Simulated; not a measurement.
**Sr_Mg (+1) in a 54-atom cell of MgO (Fm-3m)**

One charge state (+1) of a substitutional impurity in MgO (Fm-3m), run in a cell of 54 host atoms with 1 Mg taken out and 1 Sr put in.

Method: plane-wave PAW DFT, r2SCAN; relaxation and single points of a defect supercell at fixed charge in a uniform background.

**1. The starting structure**

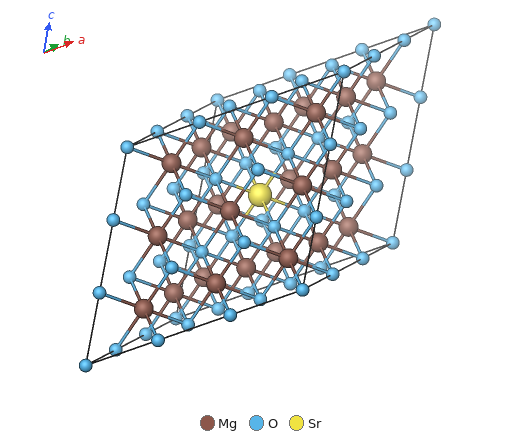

The starting structure, seen slightly off an axis (magnesium brown, oxygen blue, strontium yellow). Bonds to atoms that aren't drawn are left out. Some periodic images of atoms are drawn too.

The cell holds 54 atoms: 26 Mg, 27 O and 1 Sr. Cell: a = 8.925 Å, b = 8.925 Å, c = 8.925 Å, α = 60.0°, β = 60.0°, γ = 60.0°. It derives from MgO (space group Fm-3m). Nearest the centre at fractional (0.667, 0.667, 0.333): Sr51 at 0.00 Å, O28 at 2.10 Å, O44 at 2.10 Å, O32 at 2.10 Å, O34 at 2.10 Å, O46 at 2.10 Å, O50 at 2.10 Å, Mg9 at 2.98 Å. The cell carries charge +1.

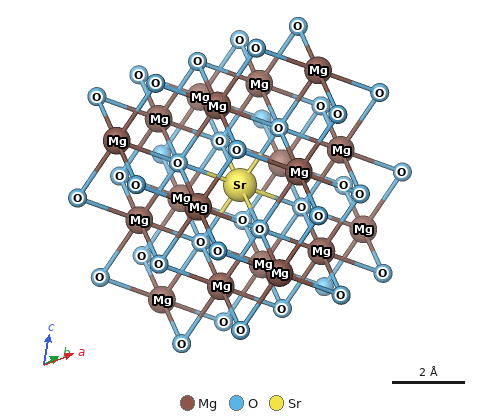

The atoms within 5 Å of the centre.

Coordinates:

```xyz
54
Lattice="0.0000 6.3112 6.3112 6.3112 0.0000 6.3112 6.3112 6.3112 0.0000" Properties=species:S:1:pos:R:3 pbc="T T T"
Mg    0.0000    0.0000    0.0000
O     2.1037    2.1037    2.1037
Mg    2.1037    2.1037    0.0000
O     4.2075    4.2075    2.1037
Mg    4.2075    4.2075    0.0000
O     6.3112    6.3112    2.1037
Mg    2.1037    0.0000    2.1037
O     4.2075    2.1037    4.2075
Mg    4.2075    2.1037    2.1037
O     6.3112    4.2075    4.2075
Mg    6.3112    4.2075    2.1037
O     8.4150    6.3112    4.2075
Mg    4.2075    0.0000    4.2075
O     6.3112    2.1037    6.3112
Mg    6.3112    2.1037    4.2075
O     8.4150    4.2075    6.3112
Mg    8.4150    4.2075    4.2075
O    10.5187    6.3112    6.3112
Mg    0.0000    2.1037    2.1037
O     2.1037    4.2075    4.2075
Mg    2.1037    4.2075    2.1037
O     4.2075    6.3112    4.2075
Mg    4.2075    6.3112    2.1037
O     6.3112    8.4150    4.2075
Mg    2.1037    2.1037    4.2075
O     4.2075    4.2075    6.3112
Mg    4.2075    4.2075    4.2075
O     6.3112    6.3112    6.3112
Mg    6.3112    6.3112    4.2075
O     8.4150    8.4150    6.3112
Mg    4.2075    2.1037    6.3112
O     6.3112    4.2075    8.4150
Mg    6.3112    4.2075    6.3112
O     8.4150    6.3112    8.4150
Mg    8.4150    6.3112    6.3112
O    10.5187    8.4150    8.4150
Mg    0.0000    4.2075    4.2075
O     2.1037    6.3112    6.3112
Mg    2.1037    6.3112    4.2075
O     4.2075    8.4150    6.3112
Mg    4.2075    8.4150    4.2075
O     6.3112   10.5187    6.3112
Mg    2.1037    4.2075    6.3112
O     4.2075    6.3112    8.4150
Mg    4.2075    6.3112    6.3112
O     6.3112    8.4150    8.4150
Mg    6.3112    8.4150    6.3112
O     8.4150   10.5187    8.4150
Mg    4.2075    4.2075    8.4150
O     6.3112    6.3112   10.5187
Sr    6.3112    6.3112    8.4150
O     8.4150    8.4150   10.5187
Mg    8.4150    8.4150    8.4150
O    10.5187   10.5187   10.5187
```

Known beforehand: the electronic dielectric constant, 3.24, and the static one, 10.37, from a response run on this crystal (DFPT, PBEsol) at that run's own cell.

The cell's shortest repeat is 8.9 Å.

The total moment is held at 1 μB.

**2. Geometry, r2SCAN**

Random displacements of about 0.05 Å break the site symmetry at the start, so that the relaxation can reach a distorted minimum if there is one. Forces are taken at one point at (¼, ¼, ¼). The cell holds 1 electron fewer than the neutral one, with a uniform background that keeps it neutral on the whole. The electron count is odd, so at least one spin is unpaired; this run locks the moment at 1 μB.

File qp1_M1.relax/input.yaml:

```yaml
crystal:
  lattice:
    - [0.0, 2.10374764, 2.10374764]
    - [2.10374764, 0.0, 2.10374764]
    - [2.10374764, 2.10374764, 0.0]
  atoms:
    - { symbol: Mg, position: [0.0, 0.0, 0.0] }
    - { symbol: O, position: [0.5, 0.5, 0.5] }
  supercell: [3, 3, 3]
  defects: [{ substitution: { at: 50, symbol: Sr } }]
total_charge: 1
basis:
  ecutwfc: 500
  xc_grid: 2
hamiltonian:
  xc: r2scan
  pseudopotentials: { kind: paw, paw: { folder: soft_1 } }
kpoints:
  mp_grid: { grid: [1, 1, 1], shift: [0.25, 0.25, 0.25] }
magnetization:
  spin_polarized: true
  initial_magnetization: 1
  spin_locking: { lock_magnetization: hard }
scf:
  occupations: { method: fixed }
  max_iter: 60
output:
  forces: true
  charged_corrections: { epsilon: 3.24, static_epsilon: 10.37 }
relax:
  f_tol: 0.02
  max_steps: 80
  random_displacement: { amplitude: 0.05, seed: 2421 }
checkpoint:
  write: "../qp1_M1.relax.run"
  compress: false
  write_wavefunctions: true
  write_every: 100000
```

On the command line:

```
$ dft run input.yaml --threads 4 --pin off --max-ram 7536MiB --backend cpu --events-out ev --progress --plain --runs-dir out
```

Numbers of over 12 decimals in the logs are rounded to 6 here.

What it wrote:

```text
[... repeated set-up lines and file paths are left out, and long positions are rounded to six places ...]
Warning: This run holds its total moment fixed (magnetization.spin_locking.lock_magnetization: hard) and mixes its density by anderson or broyden (scf.mixing.algorithm, typed or taken by auto). [...]
Engine: dft, aarch64-unknown-linux-gnu
Pseudopotentials: kind: paw
Pseudopotential: Mg, paw, valence charge 10, recommended cutoff 500 eV (meta_gga), soft_1/Mg.paw
Pseudopotential: O, paw, valence charge 6, recommended cutoff 500 eV (meta_gga), soft_1/O.paw
Pseudopotential: Sr, paw, valence charge 10, recommended cutoff 500 eV (meta_gga), soft_1/Sr.paw
Functional definition: r2SCAN
  parameter k0 = 0.174
  parameter k1 = 0.065
  parameter a1 = 4.9479
  exchange = r2scan_x(k0 = k0, k1 = k1, a1 = a1)
  correlation = r2scan_c
Crystal: 54 atoms, lattice volume = 502.776 Å³
Basis set: ecut = 500 eV, 12675 PW (Γ), exchange–correlation on 144×144×144 points (8 copies of the dense FFT grid, shifted against one another)
Bands: 270, of which v1, the nominal top of the filled ones, is band 216 counted from 1 (215 counted from 0)
Symmetry: 1 space group operations
k-points: 1
Non-local potential: Mg, projectors of the file, l = 0: 3, l = 1: 2, l = 2: 1
Non-local potential: O, projectors of the file, l = 0: 2, l = 1: 2, l = 2: 1
Non-local potential: Sr, projectors of the file, l = 0: 3, l = 1: 2, l = 2: 2
PAW form: soft (Blöchl's): semilocal exchange-correlation on the pseudo side does not see the compensation charge
PAW frozen core: Mg, regenerated for the run's functional (the file was generated under x = pbe(κ = 0.804, μ = 0.219515), c = pbe(β = 0.066725))
PAW frozen core: O, regenerated for the run's functional (the file was generated under x = pbe(κ = 0.804, μ = 0.219515), c = pbe(β = 0.066725))
PAW frozen core: Sr, regenerated for the run's functional (the file was generated under x = pbe(κ = 0.804, μ = 0.219515), c = pbe(β = 0.066725))
PAW one-centre angular grid: Mg, 302 points (default); XC on 224 Gauss nodes
PAW one-centre angular grid: O, 302 points (default); XC on 160 Gauss nodes
PAW one-centre angular grid: Sr, 302 points (default); XC on 160 Gauss nodes
Initial density: superposition of atomic densities (chi_scale 0.1, normalization cell, long waves kept (reshape's long-wave potential 0.06 eV rms))
Starting moments: Σ|m| = 1 μB on 54 of 54 sites
Initial wavefunctions: pseudopotential atomic-orbital guess
Functional: x = r2scan, c = r2scan; τ floored in thin density (d = 2e-4 eV/Å³)
SCF iter   1: F=—  HF=-69076.450802 eV  |F-HF|=—  |Δ(HF+E_count)|=         —  Δρ=4.52e-2 (↑4.12e-2 ↓4.52e-2)  dr2=2.72e1  dr2_τ=6.01e-1  dr2_m=1.12e-1  M=1.000 μB ∫|m|=1.045 μB  β_m=1.20  ethr=3.10e-3  ⟨swp⟩=6.0  Hψ=1784  notcnv=0  defer=100
preconditioner: auto → Resta (q_TF=auto, 2.659 Å⁻¹)  ε∞=3.1  [insulator: Δε(μ)=0.035 eV  Ē_g=17.168 eV  n_scr=168 (ndim 8)  ℏωp=24.6 eV  f_vac=0.000  ε∞_Penn≈3.1]
spin=Collinear: Resta preconditioning applied to the charge; magnetization (m = ρ↑ − ρ↓) channel mixes plain (no charge-response kernel on spin).
SCF iter   2: F=—  HF=-69080.036739 eV  |F-HF|=—  |Δ(HF+E_count)|=    3.59e0  Δρ=3.01e-2 (↑3.01e-2 ↓2.93e-2)  dr2=1.34e1  dr2_τ=8.87e-2  dr2_m=9.08e-3  M=1.000 μB ∫|m|=1.162 μB  β_m=1.20  ethr=3.10e-3  ⟨swp⟩=3.5  Hψ=1018  notcnv=0  defer=102  κ⁻¹=1.0e0(r=1)
SCF iter   3: F=—  HF=-69083.363534 eV  |F-HF|=—  |Δ(HF+E_count)|=    3.33e0  Δρ=1.81e-2 (↑1.03e-2 ↓1.81e-2)  dr2=2.87e0  dr2_τ=5.02e-2  dr2_m=2.10e-1  M=1.000 μB ∫|m|=1.288 μB  β_m=1.20  ethr=3.10e-3  ⟨swp⟩=3.0  Hψ=1417  notcnv=0  defer=105  κ⁻¹=7.5e-2(r=2)
SCF iter   4: F=—  HF=-69083.740528 eV  |F-HF|=—  |Δ(HF+E_count)|=   3.77e-1  Δρ=9.30e-3 (↑8.70e-3 ↓9.30e-3)  dr2=1.26e0  dr2_τ=1.69e-2  dr2_m=4.38e-3  M=1.000 μB ∫|m|=1.212 μB  β_m=1.20  ethr=6.65e-4  ⟨swp⟩=2.0  Hψ=643  notcnv=0  defer=105  κ⁻¹=4.2e-2(r=3)
SCF iter   5: F=—  HF=-69084.367902 eV  |F-HF|=—  |Δ(HF+E_count)|=   6.27e-1  Δρ=1.71e-2 (↑4.38e-3 ↓1.71e-2)  dr2=1.82e0  dr2_τ=4.11e-2  dr2_m=3.16e-1  M=1.000 μB ∫|m|=1.230 μB  β_m=1.20  ethr=2.93e-4  ⟨swp⟩=2.0  Hψ=675  notcnv=0  defer=105  κ⁻¹=2.2e-2(r=4)
SCF iter   6: F=—  HF=-69084.357397 eV  |F-HF|=—  |Δ(HF+E_count)|=   1.05e-2  Δρ=1.37e-2 (↑4.20e-3 ↓1.37e-2)  dr2=1.32e0  dr2_τ=2.55e-2  dr2_m=1.81e-1  M=1.000 μB ∫|m|=1.210 μB  β_m=1.20  ethr=2.93e-4  ⟨swp⟩=1.5  Hψ=511  notcnv=0  defer=104  κ⁻¹=1.4e-3(r=5)
SCF iter   7: F=—  HF=-69084.387764 eV  |F-HF|=—  |Δ(HF+E_count)|=   3.04e-2  Δρ=8.02e-3 (↑3.41e-3 ↓8.02e-3)  dr2=3.73e-1  dr2_τ=1.14e-2  dr2_m=8.01e-2  M=1.000 μB ∫|m|=1.176 μB  β_m=1.20  ethr=2.93e-4  ⟨swp⟩=2.0  Hψ=662  notcnv=0  defer=105  κ⁻¹=1.3e-3(r=6)
SCF iter   8: F=—  HF=-69084.484206 eV  |F-HF|=—  |Δ(HF+E_count)|=   9.64e-2  Δρ=9.28e-3 (↑1.86e-3 ↓9.28e-3)  dr2=5.35e-1  dr2_τ=1.16e-2  dr2_m=9.34e-2  M=1.000 μB ∫|m|=1.176 μB  β_m=1.20  ethr=8.65e-5  ⟨swp⟩=2.0  Hψ=669  notcnv=0  defer=105  κ⁻¹=6.4e-4(r=7)
SCF iter   9: F=—  HF=-69084.485101 eV  |F-HF|=—  |Δ(HF+E_count)|=   8.95e-4  Δρ=6.88e-3 (↑1.52e-3 ↓6.88e-3)  dr2=2.81e-1  dr2_τ=6.56e-3  dr2_m=5.31e-2  M=1.000 μB ∫|m|=1.170 μB  β_m=1.20  ethr=8.65e-5  ⟨swp⟩=2.0  Hψ=558  notcnv=0  defer=105  κ⁻¹=3.1e-4(r=8)
SCF iter  10: F=—  HF=-69084.490532 eV  |F-HF|=—  |Δ(HF+E_count)|=   5.43e-3  Δρ=6.85e-3 (↑6.73e-4 ↓6.85e-3)  dr2=2.80e-1  dr2_τ=5.88e-3  dr2_m=5.34e-2  M=1.000 μB ∫|m|=1.164 μB  β_m=1.20  ethr=6.52e-5  ⟨swp⟩=2.0  Hψ=559  notcnv=0  defer=105  κ⁻¹=3.5e-4(r=8)
SCF iter  11: F=—  HF=-69084.478118 eV  |F-HF|=—  |Δ(HF+E_count)|=   1.24e-2  Δρ=3.65e-3 (↑4.73e-4 ↓3.65e-3)  dr2=8.36e-2  dr2_τ=1.56e-3  dr2_m=1.49e-2  M=1.000 μB ∫|m|=1.152 μB  β_m=1.20  ethr=6.49e-5  ⟨swp⟩=2.0  Hψ=557  notcnv=0  defer=105  κ⁻¹=4.7e-4(r=8)
SCF iter  12: F=—  HF=-69084.475676 eV  |F-HF|=—  |Δ(HF+E_count)|=   2.44e-3  Δρ=1.55e-3 (↑4.05e-4 ↓1.55e-3)  dr2=1.61e-2  dr2_τ=2.81e-4  dr2_m=2.46e-3  M=1.000 μB ∫|m|=1.147 μB  β_m=1.20  ethr=1.94e-5  ⟨swp⟩=2.0  Hψ=490  notcnv=0  defer=105  κ⁻¹=2.0e-4(r=8)
SCF iter  13: F=—  HF=-69084.476137 eV  |F-HF|=—  |Δ(HF+E_count)|=   4.61e-4  Δρ=5.06e-4 (↑3.22e-4 ↓5.06e-4)  dr2=1.98e-3  dr2_τ=3.40e-5  dr2_m=2.07e-4  M=1.000 μB ∫|m|=1.147 μB  β_m=1.20  ethr=3.73e-6  ⟨swp⟩=2.0  Hψ=560  notcnv=0  defer=105  κ⁻¹=1.3e-4(r=8)
SCF iter  14: F=—  HF=-69084.477370 eV  |F-HF|=—  |Δ(HF+E_count)|=   1.23e-3  Δρ=3.55e-4 (↑1.66e-4 ↓3.55e-4)  dr2=7.77e-4  dr2_τ=1.48e-5  dr2_m=1.01e-4  M=1.000 μB ∫|m|=1.146 μB  β_m=1.20  ethr=4.58e-7  ⟨swp⟩=2.0  Hψ=763  notcnv=0  defer=104  κ⁻¹=3.8e-5(r=8)
[...]
SCF iter  10: F=—  HF=-69087.521868 eV  |F-HF|=—  |Δ(HF+E_count)|=   9.37e-6  Δρ=3.45e-5 (↑2.79e-5 ↓3.45e-5)  dr2=1.08e-5  dr2_τ=2.80e-7  dr2_m=7.73e-7  M=1.000 μB ∫|m|=1.182 μB  β_m=1.20  ethr=7.17e-9  ⟨swp⟩=2.0  Hψ=635  notcnv=0  defer=98  κ⁻¹=4.3e-5(r=8)
SCF iter  11: F=—  HF=-69087.521871 eV  |F-HF|=—  |Δ(HF+E_count)|=   3.07e-6  Δρ=2.00e-5 (↑1.49e-5 ↓2.00e-5)  dr2=2.62e-6  dr2_τ=6.02e-8  dr2_m=1.07e-7  M=1.000 μB ∫|m|=1.182 μB  β_m=1.20  ethr=2.52e-9  ⟨swp⟩=2.0  Hψ=616  notcnv=0  defer=98  κ⁻¹=1.0e-4(r=8)
SCF iter  12: F=—  HF=-69087.521873 eV  |F-HF|=—  |Δ(HF+E_count)|=   1.28e-6  Δρ=1.42e-5 (↑6.42e-6 ↓1.42e-5)  dr2=9.76e-7  dr2_τ=2.06e-8  dr2_m=1.32e-7  M=1.000 μB ∫|m|=1.182 μB  β_m=1.20  ethr=6.08e-10  ⟨swp⟩=2.0  Hψ=630  notcnv=0  defer=98  κ⁻¹=3.5e-5(r=8)
SCF iter  13: F=—  HF=-69087.521873 eV  |F-HF|=—  |Δ(HF+E_count)|=   2.73e-7  Δρ=8.20e-6 (↑3.20e-6 ↓8.20e-6)  dr2=2.84e-7  dr2_τ=4.41e-9  dr2_m=4.32e-8  M=1.000 μB ∫|m|=1.182 μB  β_m=1.20  ethr=2.27e-10  ⟨swp⟩=2.5  Hψ=609  notcnv=0  defer=98  κ⁻¹=1.9e-5(r=8)
SCF iter  14: F=—  HF=-69087.521873 eV  |F-HF|=—  |Δ(HF+E_count)|=   9.80e-8  Δρ=5.07e-6 (↑2.10e-6 ↓5.07e-6)  dr2=1.32e-7  dr2_τ=1.92e-9  dr2_m=1.63e-8  M=1.000 μB ∫|m|=1.182 μB  β_m=1.20  ethr=2.32e-11  ⟨swp⟩=4.0  Hψ=1577  notcnv=0  κ⁻¹=1.6e-5(r=8)
SCF iter  15: F=—  HF=-69087.521873 eV  |F-HF|=—  |Δ(HF+E_count)|=   2.09e-8  Δρ=1.47e-6 (↑1.47e-6 ↓1.47e-6)  dr2=2.15e-8  dr2_τ=2.77e-10  dr2_m=6.62e-10  M=1.000 μB ∫|m|=1.182 μB  β_m=1.20  ethr=2.32e-11  ⟨swp⟩=4.0  Hψ=1340  notcnv=0  κ⁻¹=1.4e-5(r=8)
SCF iter  16: F=-69087.521873 eV  HF=-69087.521873 eV  |F-HF|=2.15e-9  |Δ(HF+E_count)|=   7.14e-9  Δρ=7.94e-7 (↑7.94e-7 ↓7.47e-7)  dr2=5.56e-9  dr2_τ=8.25e-11  dr2_m=8.13e-11  M=1.000 μB ∫|m|=1.182 μB  ethr=4.98e-12  ⟨swp⟩=2.5  Hψ=985  notcnv=0
SCF 5 converged in 16 iterations: F = -69087.521873 eV  dr2 = 5.56e-9
relax step   5: F+E_penalty+E_count = -69087.52187313 eV  Δ(F+E_penalty+E_count) = -4.708e-3 eV  max|allowed force component| = 1.840e-2 eV/Å  Δτ_max = 0.0116 Å  (16 SCF iters, accepted)
NSCF: frozen V_eff on 1 k-points
the band table was solved once a step of the walk had ended and its energy, with any forces and stress, was formed, with the checks that follow a solve (2308 applications of the Hamiltonian). They found nothing against the state; [...]
iter 1 solved again at ethr=1.29e-12 eV; its pass at ethr=3.10e-3 eV (dr2=5.56e-9 eV) is discarded
SCF iter   1: F=—  HF=-69087.521873 eV  |F-HF|=—  |Δ(HF+E_count)|=         —  Δρ=7.94e-7 (↑7.94e-7 ↓7.46e-7)  dr2=5.56e-9  dr2_τ=8.23e-11  dr2_m=8.06e-11  M=1.000 μB ∫|m|=1.182 μB  β_m=1.20  ethr=1.29e-12  ⟨swp⟩=2.0  Hψ=1803  notcnv=0
SCF iter   2: F=-69087.521873 eV  HF=-69087.521873 eV  |F-HF|=1.15e-9  |Δ(HF+E_count)|=   1.41e-9  Δρ=5.73e-7 (↑5.32e-7 ↓5.73e-7)  dr2=3.15e-9  dr2_τ=3.61e-11  dr2_m=1.56e-11  M=1.000 μB ∫|m|=1.182 μB  ethr=1.29e-12  ⟨swp⟩=2.0  Hψ=874  notcnv=0
SCF 6 converged in 2 iterations: F = -69087.521873 eV  dr2 = 3.15e-9
NSCF: frozen V_eff on 1 k-points
the band table was solved once a step of the walk had ended and its energy, with any forces and stress, was formed, with the checks that follow a solve (1607 applications of the Hamiltonian). They found nothing against the state; [...]
SCF converged after 2 iterations
Stability not checked: this state was not tested for a lower state beside it, because the mixer in use, unlike msr1, does not test its closes by its own steps (another_mixer; see scf.mixing.algorithm and scf.lower_state_search)
Magnetization: 1.0000 μB (216.0000 up, 215.0000 down)
Absolute magnetization: 1.1803 μB (∫|ρ↑−ρ↓|, with the PAW one-centre terms)
Spin contamination: 0.0012 ħ² per cell (⟨S²⟩ above its minimum at these occupations)
Per-site moments (μB) at R_I (Å): [(-0.000187389, 0.808017), (0.059265, 0.854894), (-0.000427458, 0.865948), [... 51 left out ...]
Free energy (F): -69087.521873 eV
Harris-Foulkes:  -69087.521873 eV  (|F-HF|=1.15e-9)
Internal energy: -69087.521873 eV  (E = F + TS)
E sigma→0 (E₀):  -69087.521873 eV
Fermi energy:    8.045218 (↑ 7.994917, ↓ 8.045218) eV
--- Per-component energies (eV) ---
  E_band       = -8042.406913
  E_kinetic    = 6775.388624
  E_local      = -44781.601201  (includes V_loc(G=0)·N_el)
  E_nonlocal   = 6700.504157
  E_hartree    = 14874.211820
  E_xc         = -2801.291001
  E_vxc        = -3967.642509  (∫ρ·V_xc dr)
  E_paw        = -15075.953311  (= ΣΔE_a)
  E_vpaw       = -2768.478945  (= ΣTr[D̂ρ^β])
  E_aug_tail   = 0.007270  (compensation charges beyond the density's cutoff)
  E_vtau       = 250.992110  (kinetic-family band-sum trace: ∫τ·v_τ [+ j·A + Jᵃ·Aᵃ] dr)
  E_ewald      = -34777.098374
  E_core_change = -1.689856  (= ΣΔE_core)
  E_smearing   = -0.000000  (= −TS)
  E_closure    = -0.000000  (closes the sum)
  E_deformation_potential = 18.928546  (in the stress; not in F)
  Σ components = -69087.521873   (vs F -69087.521873, Δ=0.00e0)
--- Forces (eV/Å), atoms counted from 1 ---
  atom   1  Mg    -0.00769902    -0.00043995    -0.00200640
  atom   2  O     -0.00039445     0.01077591     0.00511577
  [... 25 atoms left out ...]
  atom  28  O      0.00147417     0.00442278     0.01036677
  [... 3 atoms left out ...]
  atom  32  O     -0.00118675     0.01825957     0.01202448
  [... 1 atom left out ...]
  atom  34  O     -0.01219334    -0.00003991    -0.00754060
  atom  35  Mg     0.01744912    -0.00119066    -0.00258825
  [... 8 atoms left out ...]
  atom  44  O      0.01188480     0.00560028     0.00868521
  [... 1 atom left out ...]
  atom  46  O      0.00970913    -0.00677986    -0.00614284
  atom  47  Mg    -0.00174021     0.01160458    -0.00713605
  [... 2 atoms left out ...]
  atom  50  O     -0.00209931    -0.00673410    -0.00875281
  atom  51  Sr     0.00587675    -0.00655934     0.00035409
  [... 1 atom left out ...]
  atom  53  Mg     0.00101494     0.00475250    -0.00468158
  [... 1 atom left out ...]
  max |Σ_I F_I| component: 1.32e-2 eV/Å
--- Charged-cell corrections in eV (Makov–Payne, q = +1.000 e, ε = 10.370) ---
  F (periodic)     = -69087.521873  (uncorrected; the corrections below are reported, never added to it)
  E_corr1          = +0.252188  (monopole, q²α_M/2εL)
  F Makov-Payne    = -69087.269685  (F + E_corr1; no measured alignment; for a localised charge, not one spread in a band: unchecked)
  no potential alignment in this run, which stands beside a crystal: run the host's input off dft write-host-input, and read the two finished runs by dft place-levels (neither reads a slab, a wire or a sheet, whose cell leaves a vacuum)
--- Band table (eV) ---
  k-point 0 ↑: bands = ["-66.9326", "-66.9286", "-66.8983", "-66.8959", [... 262 left out ...] "21.7403", "21.7437", "21.8138", "21.8450"]
  k-point 0 ↓: bands = ["-66.9331", "-66.9291", "-66.8988", "-66.8964", [... 262 left out ...] "21.7743", "21.7834", "21.8452", "21.8752"]
--- Relaxed structure (5 steps of the walk, 4 accepted, 0 SCFs on fresh bases) ---
  F+E_penalty+E_count = -69087.52187313 eV   max|allowed force component| = 1.840e-2 eV/Å
  atoms:
    - { symbol: Mg, position: [0.002257, 0.002253, -0.002421] }
    - { symbol: O, position: [0.166276, 0.166370, 0.166128] }
    [... 25 atoms left out ...]
    - { symbol: O, position: [0.485689, 0.485497, 0.514163] }
    [... 3 atoms left out ...]
    - { symbol: O, position: [0.485255, 0.847861, 0.154123] }
    [... 1 atom left out ...]
    - { symbol: O, position: [0.484907, 0.847572, 0.512304] }
    - { symbol: Mg, position: [0.327418, 0.665883, 0.671472] }
    [... 8 atoms left out ...]
    - { symbol: O, position: [0.847517, 0.485211, 0.154123] }
    [... 1 atom left out ...]
    - { symbol: O, position: [0.847365, 0.484677, 0.512319] }
    - { symbol: Mg, position: [0.665920, 0.327380, 0.671407] }
    [... 2 atoms left out ...]
    - { symbol: O, position: [0.846914, 0.847226, 0.152294] }
    - { symbol: Sr, position: [0.666372, 0.666318, 0.333247] }
    [... 1 atom left out ...]
    - { symbol: Mg, position: [0.666111, 0.666443, 0.672459] }
    [... 1 atom left out ...]
```

The job ended after 2.8 min (4 threads of Arm Neoverse V2, shared host; peak memory 2.4 GiB).

(Continued in part 2 of 2.)

[Logs are printed without paths, hosts, clocks, repeated set-up lines and the standing remarks that a program may print on its own settings, such as how far it seeks lower states.]

[Hosts, paths, dates, database ids (printed as entryN), source tags and the programs' standing remarks are cut or masked in the printed files.]

[A defect's name tells the site on which it was built; relaxed atoms can leave that site.]

[For some hosts the program warned that the k-mesh of the response run may be too coarse for force constants and the static dielectric constant; such warnings are not shown here.]
